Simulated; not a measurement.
**Co: single-point calculation**

Co (P6₃/mmc, 2 atoms in the cell), computed with DFT, revPBE, plane waves, PAW, spin-polarised.

The structure derives from an entry of the Crystallography Open Database. Figures and captions count atoms from 1; the log counts them from 0 in places.

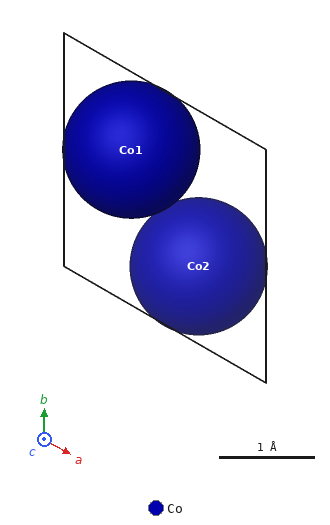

*The structure as given in the input (spheres-only view of the cell of the calculation, set on other vectors, along the c axis; atoms are numbered from 1 in the order of the input). An atom can appear more than once, as a periodic image.*

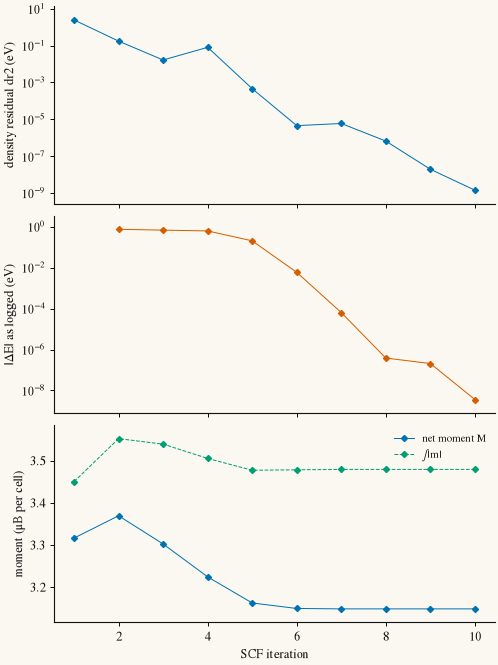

*Convergence of the self-consistent field: density residual dr2, size of the energy change and magnetic moment against the SCF iteration.*

The residual comes down, with one marked jump up, by a factor of about 5, at step 4. The net moment goes from 3.3 to 3.1 μB per cell.

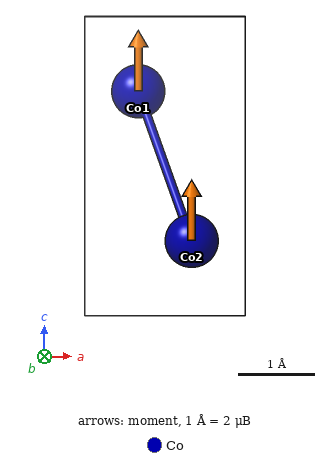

*Magnetic moments of the sites as orange arrows (ball-and-stick view of the cell of the calculation, set on other vectors, along the b axis; atoms are numbered from 1 in the order of the input); small moments hardly show. The run is collinear, so the axis drawn is arbitrary.*

Site moments: Co1, Co2 (1.65 μB). They are counted near the atoms and needn't add up to the moment of the cell.

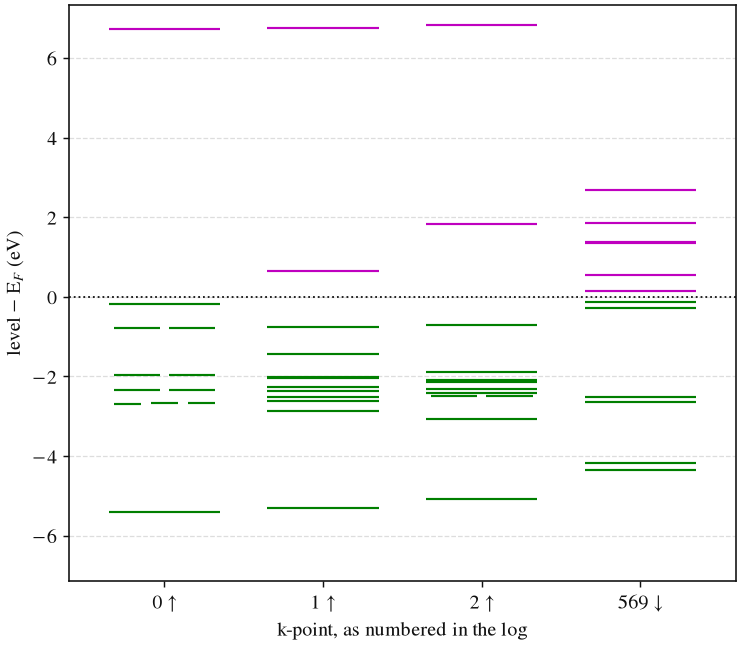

*Kohn–Sham levels near the Fermi level (dotted) at the few k-points that the log prints; levels within 0.02 eV of each other stand side by side.*

The system is metallic on the full mesh.

These pictures come from the run below.

### The input
```yaml
crystal:
  lattice:
    - [2.4564239303, 0.0, 0.0]
    - [0.0, 3.9694120595, 0.0]
    - [1.2282119652, 0.0, 2.1273255261]
  atoms:
    - { symbol: Co, position: [0.3333333333, 0.75, 0.3333333333], spin: 1.8 }
    - { symbol: Co, position: [0.6666666667, 0.25, 0.6666666667], spin: 1.8 }
kpoints:
  mp_grid: { grid: [14, 9, 16] }
hamiltonian:
  xc: revpbe
scf:
  occupations: { method: gaussian, width: 0.1 }
  algorithm: density_mixing
output:
  forces: true
  eigenvalues: true
  stress: true
magnetization:
  spin_polarized: true
```

Command:
```bash
dft run input.yaml --threads 4 --pin off --max-ram 10240MiB --backend cpu --events-out ev --progress --plain --runs-dir out
```

### Output
```
Warning: crystal.symmetry: narrowed to the stabiliser of the k-point mesh — unitary ops 24 → 4; excluded 20 operations that carry a point of the 14×9×16 mesh (shift [0, 0, 0]) off the mesh (the run samples exactly the mesh kpoints.mp_grid names, as under crystal.symmetry.detect: false, and its converged state has the mesh's symmetry, not the crystal's; ε∞, the Born charges and the force constants of a linear response (`dielectric:` by the response, `phonons.method: dfpt`) are averaged over those of the crystal's operations that the state keeps within a tolerance, where `mesh_tensors`, `unaveraged_element` or `gamma_mean_max_change_ev_ang2` stands beside them; a row that `dielectric.field_direction` solves alone is averaged likewise, with nothing beside; a Γ-centred mesh of equal divisions is mapped onto itself by every operation and keeps the whole group, as does a half-shifted one under kpoints.further_shifts: images)
Engine: dft, x86_64-unknown-linux-gnu
Pseudopotentials: kind: paw
Pseudopotential: Co, paw, valence charge 17, recommended cutoff 420 eV (normal), Co.paw
Functional definition: revPBE
  parameter kappa = 1.245
  parameter beta = 0.06672455060314922
  exchange = pbe_x(kappa = kappa, mu = beta*pi^2/3)
  correlation = pbe_c(beta = beta)
Crystal: 2 atoms, lattice volume = 20.743 Å³
Basis set: ecut = 420 eV, 391 PW (Γ), exchange–correlation on 36×54×36 points (8 copies of the dense FFT grid, shifted against one another)
Bands: 23, of which v1, the nominal top of the filled ones, is band 17 counted from 1 (16 counted from 0)
Symmetry: 4 space group operations
k-points: 570 of 2016
Non-local potential: Co, projectors of the file, l = 0: 3, l = 1: 2, l = 2: 3, l = 3: 1
PAW form: soft (Blöchl's): semilocal exchange-correlation on the pseudo side does not see the compensation charge
PAW frozen core: Co, regenerated for the run's functional, and the local potential with it (the file was generated under x = pbe(κ = 0.804, μ = 0.2195149727645171), c = pbe(β = 0.06672455060314922))
PAW one-centre angular grid: Co, 590 points (default); XC on 64 Gauss nodes
Initial density: superposition of atomic densities (chi_scale 0.1, normalization cell)
Starting moments: Σ|m| = 3.6 μB on 2 of 2 sites
Initial wavefunctions: pseudopotential atomic-orbital guess
Functional: x = revpbe(κ = 1.245, μ = 0.2195149727645171), c = pbe(β = 0.06672455060314922)
SCF iter   1: F=—  HF=-10258.456903 eV  |F-HF|=—  |Δ(HF+E_count)|=         —  Δρ=9.86e-2 (↑4.58e-2 ↓9.86e-2)  dr2=2.48e0  dr2_m=1.46e-1  M=3.316 μB ∫|m|=3.450 μB  β_m=0.30  ethr=3.10e-3  ⟨swp⟩=4.7  Hψ=95533  notcnv=0
Mixer restart at iter 1: flushing history
preconditioner: auto → none  [metal: Δε(μ)=0.006 eV  Ē_g=9.461 eV  σ=0.100 eV  W_gap=0.03  n_scr=8 (ndim 8)  ℏωp=34.6 eV  f_vac=0.000  D(μ)=1.78/eV (n_scr^D=22)  sad-step TF]
SCF iter   2: F=—  HF=-10257.722147 eV  |F-HF|=—  |Δ(HF+E_count)|=   7.35e-1  Δρ=4.39e-2 (↑1.79e-2 ↓4.39e-2)  dr2=1.76e-1  dr2_m=1.61e-1  M=3.369 μB ∫|m|=3.552 μB  β_m=0.36  ethr=3.10e-3  ⟨swp⟩=2.7  Hψ=48727  notcnv=0  defer=1645
SCF iter   3: F=—  HF=-10258.391415 eV  |F-HF|=—  |Δ(HF+E_count)|=   6.69e-1  Δρ=2.25e-2 (↑2.25e-2 ↓9.97e-3)  dr2=1.66e-2  dr2_m=4.47e-2  M=3.302 μB ∫|m|=3.539 μB  β_m=0.54  ethr=5.19e-4  ⟨swp⟩=2.2  Hψ=35309  notcnv=0  defer=1646
SCF iter   4: F=—  HF=-10259.002003 eV  |F-HF|=—  |Δ(HF+E_count)|=   6.11e-1  Δρ=1.83e-2 (↑1.83e-2 ↓9.00e-3)  dr2=8.12e-2  dr2_m=5.39e-3  M=3.224 μB ∫|m|=3.505 μB  β_m=0.77  ethr=4.89e-5  ⟨swp⟩=2.0  Hψ=51287  notcnv=0  defer=1646
SCF iter   5: F=—  HF=-10259.203349 eV  |F-HF|=—  |Δ(HF+E_count)|=   2.01e-1  Δρ=2.67e-3 (↑2.67e-3 ↓1.16e-3)  dr2=4.61e-4  dr2_m=6.61e-4  M=3.162 μB ∫|m|=3.477 μB  β_m=0.89  ethr=4.89e-5  ⟨swp⟩=2.0  Hψ=51059  notcnv=0  defer=1646
SCF iter   6: F=—  HF=-10259.209185 eV  |F-HF|=—  |Δ(HF+E_count)|=   5.84e-3  Δρ=3.91e-4 (↑2.15e-4 ↓3.91e-4)  dr2=4.55e-6  dr2_m=1.46e-5  M=3.149 μB ∫|m|=3.478 μB  β_m=0.92  ethr=1.36e-6  ⟨swp⟩=2.0  Hψ=52672  notcnv=0  defer=1546
SCF iter   7: F=—  HF=-10259.209248 eV  |F-HF|=—  |Δ(HF+E_count)|=   6.33e-5  Δρ=1.31e-4 (↑8.97e-5 ↓1.31e-4)  dr2=5.95e-6  dr2_m=1.05e-7  M=3.148 μB ∫|m|=3.479 μB  β_m=0.92  ethr=1.34e-8  ⟨swp⟩=2.2  Hψ=44427  notcnv=0  defer=1546
SCF iter   8: F=—  HF=-10259.209248 eV  |F-HF|=—  |Δ(HF+E_count)|=   3.82e-7  Δρ=4.29e-5 (↑3.02e-5 ↓4.29e-5)  dr2=6.61e-7  dr2_m=9.10e-9  M=3.148 μB ∫|m|=3.479 μB  β_m=0.96  ethr=1.34e-8  ⟨swp⟩=2.2  Hψ=33605  notcnv=0  defer=1546
SCF iter   9: F=—  HF=-10259.209248 eV  |F-HF|=—  |Δ(HF+E_count)|=   2.07e-7  Δρ=9.01e-6 (↑3.68e-6 ↓9.01e-6)  dr2=1.95e-8  dr2_m=1.53e-9  M=3.148 μB ∫|m|=3.479 μB  β_m=0.98  ethr=1.94e-9  ⟨swp⟩=2.0  Hψ=35065  notcnv=0  defer=1546
SCF iter  10: F=-10259.209248 eV  HF=-10259.209248 eV  |F-HF|=1.02e-9  |Δ(HF+E_count)|=   3.62e-9  Δρ=1.94e-6 (↑1.30e-6 ↓1.94e-6)  dr2=1.43e-9  dr2_m=4.49e-11  M=3.148 μB ∫|m|=3.479 μB  ethr=5.75e-11  ⟨swp⟩=4.5  Hψ=91559  notcnv=0
SCF 1 converged in 10 iterations: F = -10259.209248 eV  dr2 = 1.43e-9
  greatest PAW one-centre occupation: 1.001 electrons in one spin orbital (limit 2), on the Co atom at site 1 (counted from 0), in its partial waves of l = 1
SCF converged after 10 iterations
Magnetization: 3.1477 μB (18.5738 up, 15.4262 down)
Absolute magnetization: 3.4808 μB (∫|ρ↑−ρ↓|, with the PAW one-centre terms)
Spin contamination: 0.0547 ħ² per cell (⟨S²⟩ above its minimum at these occupations)
Per-site moments (μB) at R_I (Å): [(1.650281913785443, 1.006229263249615), (1.650281913785442, 1.006229263249615)]
Free energy (F): -10259.209248 eV
Harris-Foulkes:  -10259.209248 eV  (|F-HF|=1.02e-9)
Internal energy: -10259.200984 eV  (E = F + TS)
E sigma→0 (E₀):  -10259.205116 eV
Entropy (-TS):   -0.008265 eV (-4.132 meV/atom)
Fermi energy:    19.828162 eV
--- Per-component energies (eV) ---
  E_band       = -452.678668
  E_kinetic    = 910.102218
  E_local      = -5535.186627  (includes V_loc(G=0)·N_el)
  E_nonlocal   = 907.001908
  E_hartree    = 2327.132197
  E_xc         = -319.353290
  E_vxc        = -411.757499  (∫ρ·V_xc dr)
  E_paw        = -3037.555435  (= ΣΔE_a)
  E_vpaw       = -977.106893  (= ΣTr[D̂ρ^β])
  E_aug_tail   = 0.000179  (compensation charges beyond the density's cutoff)
  E_ewald      = -5511.276225
  E_core_change = -0.065908  (= ΣΔE_core)
  E_smearing   = -0.008265  (= −TS)
  E_closure    = 0.000000  (closes the sum)
  Σ components = -10259.209248   (vs F -10259.209248, Δ=0.00e0)
--- Forces (eV/Å), atoms counted from 1 ---
  atom   1  Co     0.00291794    -0.00000000    -0.00445638
  atom   2  Co    -0.00291794     0.00000000     0.00445638
  max |Σ_I F_I| component: 8.67e-19 eV/Å
--- Stress (GPa, compression-positive) ---
       14.984212      -0.000000      -0.247893
       -0.000000      15.507185      -0.000000
       -0.247893      -0.000000      15.131759
  P = ⅓ Tr σ = 15.2077 GPa (152.077 kbar)
--- Band table (eV; the first three rows and the last of 1140) ---
  k-point 0 ↑: bands = ["-76.3739", "-76.3043", "-39.7469", "-39.4169", "-39.4163", "-39.3611", "-39.3605", "-39.3600", "10.5505", "14.4273", "17.1323", "17.1473", "17.1509", "17.4879", "17.4916", "17.8582", "17.8605", "19.0498", "19.0522", "19.6419", "26.5573", "41.9412", "44.8391"]
  k-point 1 ↑: bands = ["-76.3717", "-76.3033", "-39.7422", "-39.4271", "-39.4199", "-39.3717", "-39.3624", "-39.3620", "10.6927", "14.5148", "16.9640", "17.2172", "17.2982", "17.4572", "17.5499", "17.7801", "17.8141", "18.4004", "19.0694", "20.4664", "26.5783", "41.0081", "42.9791"]
  k-point 2 ↑: bands = ["-76.3654", "-76.3005", "-39.7283", "-39.4567", "-39.4295", "-39.4024", "-39.3679", "-39.3673", "11.1110", "14.7532", "16.7489", "17.3328", "17.3441", "17.4177", "17.5127", "17.6961", "17.7267", "17.9356", "19.1165", "21.6488", "26.6482", "38.4133", "41.4471"]
  k-point 569 ↓: bands = ["-74.2659", "-74.2617", "-37.7573", "-37.7436", "-37.4751", "-37.4711", "-37.4541", "-37.4538", "15.4847", "15.6610", "17.1810", "17.3215", "19.5378", "19.6865", "19.9764", "20.3861", "21.1877", "21.2123", "21.6710", "22.5164", "28.3948", "28.4214", "38.1218"]
```

### Key numbers

- outcome: converged
- space group (tolerance 0.01 Å): P6₃/mmc (194)
- electrons treated: 34
- free energy: −10259.2092 eV
- Fermi energy: 19.828 eV
- gap on the k-point mesh: none (metallic)
- net moment of the cell: 3.15 μB
- integrated absolute moment: 3.48 μB
- pressure: 15.21 GPa
- largest force (length of the vector): 0.005 eV/Å
- hardware: 4 threads of Intel Xeon (Granite Rapids), 32 GiB of memory available, shared host
- wall time: 5.7 s (CPU time 20 s)
- peak memory: 0.7 GiB

### Notes

Settings chosen away from the usual ones: hamiltonian.xc set to revpbe (from pbesol); scf.algorithm set to density_mixing; basis.ecutwfc removed. The program warns: the k-point mesh lowers the symmetry that the run can use. The cell is under a pressure of 15.2 GPa at this level, so it is not at its equilibrium volume.
